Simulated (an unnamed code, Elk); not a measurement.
# CdBrCl (model structure): what the settings do to the optical spectrum

Settings are changed, step by step, from a base run on CdBrCl (model structure). The cell was made here by substitution or stacking, whether or not such a phase is known. The cell is first relaxed with the unnamed code.

Main program and level: Elk 11.2.3 (patched build); DFT, PBE, all-electron APW+lo, Dirac cores, scalar-relativistic bands, independent-particle optical response without local fields.

### 1. The structure

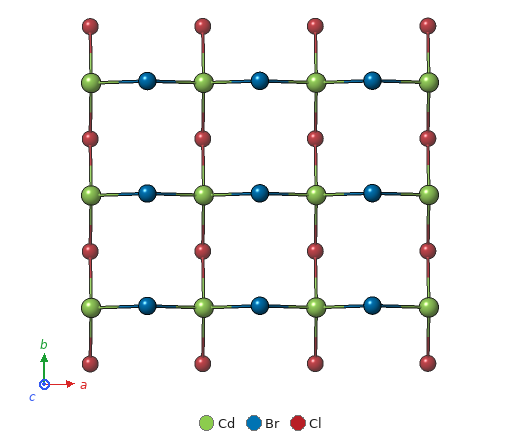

The starting structure, seen from above (cadmium green, bromine blue, chlorine red). 3×3×1 cells are drawn. Some periodic images of atoms are drawn too.

The cell holds 3 atoms: 1 Cd, 1 Br and 1 Cl. Cell: a = 4.307 Å, b = 4.304 Å, c = 29.704 Å, α = 90.0°, β = 90.0°, γ = 89.9°. The Cl of the upper face replaced by Br in a single layer of CdCl2. Vacuum lies along c. The height across the vacuum is the one that the program set for its solve, not the one typed.

### 2. Relaxation

The structure was built or cut out here, so it is relaxed before any spectrum is computed.

This step: DFT, PBE, plane-wave PAW, default files, scalar-relativistic, relaxation (unnamed code).

input.yaml

```yaml
crystal:
  lattice:
    - [4.30688265, 0.0, 0.0]
    - [0.00685821, 4.30353311, 0.0]
    - [0.0, 0.0, 18.82076046]
  atoms:
    - { symbol: Cd, position: [0.00858746, 0.49800599, 0.5001266] }
    - { symbol: Br, position: [0.50758646, 0.51474692, 0.57842594] }
    - { symbol: Cl, position: [0.0, 0.0, 0.42157406] }
  periodic: [true, true, false]
kpoints:
  mp_grid: { grid: [5, 5, 1] }
scf:
  occupations: { method: fermi_dirac, width: 0.05 }
hamiltonian:
  xc: pbe
output:
  forces: true
  stress: true
relax:
  f_tol: 0.02
  max_steps: 50
  cell: {}
```

Run with:

```bash
> dft run input.yaml --threads 4 --pin off --max-ram 8192MiB --backend cpu --events-out ev --progress --plain --runs-dir out
```

Numbers of over 12 decimals in the logs are rounded to 6 here.

What it wrote:

```text
[...]
F+E_penalty+E_count = -12120.00766633 eV   max|allowed force component| = 3.186e-3 eV/Å   (the final SCF, on the basis selected at the relaxed cell)
  cell:  # Å, volume = 511.5493 Å³
    - [4.209143, -0.000595429, 0]
    - [0.0061076, 4.091445, 0]
    - [0, 0, 29.704143]
  atoms:
    - { symbol: Cd, position: [0.00546726, 0.504506, 0.315312] }
    - { symbol: Br, position: [0.505430, 0.503823, 0.369125] }
    - { symbol: Cl, position: [0.00527701, 0.00442374, 0.266054] }
[key lines of the parts left out:]
SCF converged after 7 iterations
Free energy (F): -12120.007666 eV
Fermi energy:    -5.725579 eV
P = ½ c Tr σ = -0.0126 N/m
```

Run time: 19 s. Hardware: 4 threads of Arm Neoverse V2, shared host; peak memory 0.75 GiB; 70 s of CPU time.

With the open boundary the program solves in a cell lengthened to 29.7 Å along the normal; volumes below are of that cell.

The steps of the relaxation:

```csv
step,energy less that of the first step (eV),largest force component (eV/Å),volume (Å³)
1,0.0000,0.7517,550.56
2,-0.0469,0.2614,542.72
3,-0.0565,0.0448,537.80
4,-0.0662,0.0956,523.67
5,-0.0694,0.0532,513.35
6,-0.0698,0.0032,511.55
7*,-0.0687,0.0032,511.55
```

Relaxation steps marked * repeat the geometry before them on a plane-wave basis chosen anew for their cell, so energy and pressure can jump there.

```csv
cell as run,before,after,change
a (Å),4.307,4.209,-2.3 %
b (Å),4.304,4.091,-4.9 %
γ (°),89.91,89.92,+0.0 %
```

The atoms that moved most (Å, along periodic axes as changes of fractional coordinates times the final cell, across vacuum about the mean position):

```csv
atom,dx,dy,dz,length
Br2,-0.009,-0.045,0.078,0.090
Cd1,-0.013,0.027,-0.047,0.055
Cl3,0.022,0.018,-0.031,0.043
```

Final coordinates:

```
Cd Br Cl
1.0
     4.20914   -0.00060    0.00000
     0.00611    4.09145    0.00000
     0.00000    0.00000   29.70414
Cd Br Cl
1 1 1
Direct
  0.00547 0.50451 0.31531
  0.50543 0.50382 0.36913
  0.00528 0.00442 0.26605
```

The relaxation ends with a largest force component of 0.0032 eV/Å.

### 3. Ground state

First the ground state: is it a metal or has it a gap?

This step: DFT, PBE, all-electron APW+lo, Dirac cores, scalar-relativistic bands, ground state (Elk 11.2.3 (patched build)).

The cell differs from the one that the last finished run ended in (c 29.704 → 18.821 Å).

elk.in

```
tasks
  0
  120

xctype
  20

nempty
  30

lorbcnd
  .true.

rgkmax
  7.0

swidth
  0.0018375

maxscl
  100

epsengy
  1e-05

sppath
  './'

avec
  7.954126686819 -0.001125196792 0.000000000000
  0.011541700538 7.731711362094 0.000000000000
  0.000000000000 0.000000000000 35.566082726586

atoms
  3
  'Cd.in'
  1
  0.005467260200 0.504506351900 0.496405494500   0.000 0.000 0.000
  'Br.in'
  1
  0.505429653300 0.503822820700 0.581337048900   0.000 0.000 0.000
  'Cl.in'
  1
  0.005277006500 0.004423737400 0.418662951100   0.000 0.000 0.000

ngridk
  13 14 1
```

Run with:

```bash
> OMP_NUM_THREADS=4 elk
```

What it wrote:

```text
┌─────────────────────────┐
│ Elk code version 11.2.3 │
└─────────────────────────┘

All units are atomic (Hartree, Bohr, etc.)

┌─────────────────────────────────────────────────┐
│ Ground-state run starting from atomic densities │
└─────────────────────────────────────────────────┘

Lattice vectors :
   7.954126687     -0.1125196792E-02   0.000000000
  0.1154170054E-01   7.731711362       0.000000000
   0.000000000       0.000000000       35.56608273

Reciprocal lattice vectors :
  0.7899275719     -0.1179183632E-02   0.000000000
[...]
atom 1                    :    33.47148417     (  0.2308126484E-04)
  species : 3 (Cl)
   atom 1                    :    15.51078336     (  0.2116022622E-04)
 total in muffin-tins        :    95.42496854
 total calculated charge     :    99.99931109
 total charge                :    100.0000000
 error                       :   0.6889051803E-03

┌──────────────────────────────┐
│ Self-consistent loop stopped │
└──────────────────────────────┘

Warning : core states of species 1 leak from the muffin-tin :   0.3254422024E-03

Warning : the occupied levels lie far from the species files' linearisation energy :   0.4829752109

Wrote STATE.OUT
[key lines of the parts left out:]
total energy                :     -8664.2634963246
```

Numbers from this step:

```
total energy           : -8664 Ha
Fermi energy           : -4.143 eV
DOS at the Fermi level : 2.06e-9 states/eV/cell
gap on the k-mesh      : 2.993 eV
direct gap on the mesh : 3.073 eV
```

There is a gap, 2.99 eV on this mesh (points off the mesh can give less), so no carriers' term is needed.

### 4. Independent particles

The spectrum is a sum over vertical transitions between filled and empty bands at the fixed density, so many empty bands are needed.

This step: DFT, PBE, all-electron APW+lo, Dirac cores, scalar-relativistic bands, independent-particle optical response without local fields (Elk 11.2.3 (patched build)).

elk.in, as its differences from that of step 3:

```diff
@@ -1,4 +1,7 @@
 tasks
-  0
-  120
+  121
+
+optcomp
+  1 1
+  3 3
 
@@ -17,9 +20,7 @@
 swidth
-  0.0018375
+  0.0036749
 
-maxscl
-  100
-
-epsengy
-  1e-05
+wplot
+  400 100 0
+  0.0 0.55124
```

Run with:

```bash
> OMP_NUM_THREADS=4 elk
```

What it wrote:

```text
┌─────────────────────────────────┐
│ Elk code version 11.2.3 started │
└─────────────────────────────────┘

Info(readinput): the functional depends on the density's gradient
 muffin-tin radial points multiplied by    2.00000
 (not where nrmtscf is given)

┌────────────────────┐
│ Current task : 121 │
└────────────────────┘
Info(checkmt): changed muffin-tin radius of species 1 (Cd) from   2.6000 to   2.5455
Info(checkmt): changed muffin-tin radius of species 2 (Br) from   2.4000 to   2.3984
Info(checkmt): changed muffin-tin radius of species 3 (Cl) from   2.2000 to   2.1553

Info(findsymcrys): atomic basis shift (lattice) :
  0.9945327398      0.4954936481      0.5035945055
See GEOMETRY.OUT for new atomic positions

Info(dielectric):
 dielectric tensor written to EPSILON_ij.OUT
 optical conductivity written to SIGMA_ij.OUT
 for components
  i = 1, j = 1
  i = 3, j = 3

┌──────────────────┐
│ Elk code stopped │
└──────────────────┘
```

This step gave:

```
static polarisability along x : 1.234 Å
strongest absorbance peak     : 10.16 eV
peak absorbance               : 9.768 %
```

The absorbance of the free sheet, E ∥ x has structure finer than the step of the table below, so its rows give means over 1 eV, whole bins alone (the curve runs from 0 to 15.0 eV). Peaks (eV: height): 4.8: 6.17, 7.6: 9.74, 8.4: 8.42, 9.3: 8.12, 10.2: 9.77, 11.6: 7.18.

Values under the direct gap are tails of Lorentzian lines. Table of absorbance of the free sheet, E ∥ x by photon energy; means over each step:

```csv
photon energy (eV),"absorbance of the free sheet, E ∥ x (%)"
1,0.00508
2,0.0273
3,0.288
4,2.73
5,4.63
6,3.58
7,5.40
8,8.16
9,6.90
10,8.11
11,7.16
12,6.24
13,5.08
14,4.39
```

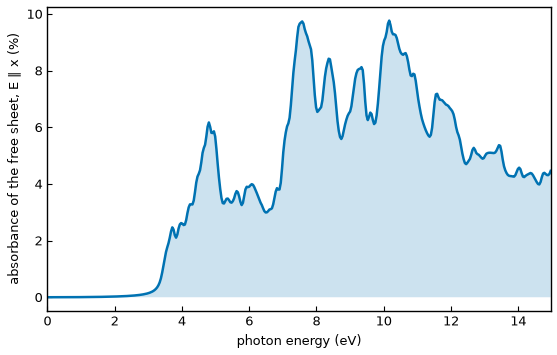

Absorbance of the free sheet, E ∥ x, plotted against photon energy.

### 5. RPA with local fields

Local fields let the induced charge screen the field inside the cell, which as a rule lowers ε, most along directions where the density is uneven.

This step: DFT, PBE, all-electron APW+lo, Dirac cores, scalar-relativistic bands, RPA, optical limit (Elk 11.2.3 (patched build)).

elk.in, as its differences from that of step 4:

```diff
@@ -1,3 +1,9 @@
 tasks
-  121
+  320
+
+fxctype
+  1
+
+gmaxrf
+  2.2
```

Run with:

```bash
> OMP_NUM_THREADS=4 elk
```

What it wrote:

```text

```

The run was cut off at its time limit.

### 6. Loss at finite momentum

The inverse dielectric function at finite momentum is what electrons and inelastic X-rays measure.

This step: DFT, PBE, all-electron APW+lo, Dirac cores, scalar-relativistic bands, RPA, finite momentum transfer (Elk 11.2.3 (patched build)).

elk.in, as its differences from that of step 5:

```diff
@@ -9,5 +9,4 @@
 
-optcomp
-  1 1
-  3 3
+vecql
+  0.230769230769 0.000000000000 0.000000000000
 
@@ -30,3 +29,3 @@
   400 100 0
-  0.0 0.55124
+  0.0 1.10248
```

Run with:

```bash
> OMP_NUM_THREADS=4 elk
```

What it wrote:

```text

```

The run was cut off at its time limit.

### 7. Summary of results

```yaml
static_polarisability_along_x: 1.23 Å
strongest_absorbance_peak: 10.2 eV
peak_absorbance: 9.77 %
```

**Reading.** In the base run the highest peak of the absorbance is 9.8 % of normally incident light, at 10.16 eV (E ∥ x, up to 15 eV). Excitons and phonon-assisted transitions are missing, and so are local fields; PBE gaps are as a rule too small, which pulls the onset down and the polarisability up. The sum runs over mesh points, so small or evenly spaced maxima can still be ripples of the mesh. In the base run the cell is 18.8 Å high, and the in-plane polarisability is (ε − 1) times that height over 4π; a run in another cell uses its own height. Besides steps told in other documents, this task had 3 steps that ran out of time; those not told in a step above aren't shown.

[Machine, clock and banner lines and Python warnings are left out of the logs.]

[Logs are printed without paths, hosts, clocks, repeated set-up lines and the standing remarks that a program may print on its own settings, such as how far it seeks lower states.]

[Hosts, paths, dates, database ids (printed as entryN), source tags and the programs' standing remarks are cut or masked in the printed files.]
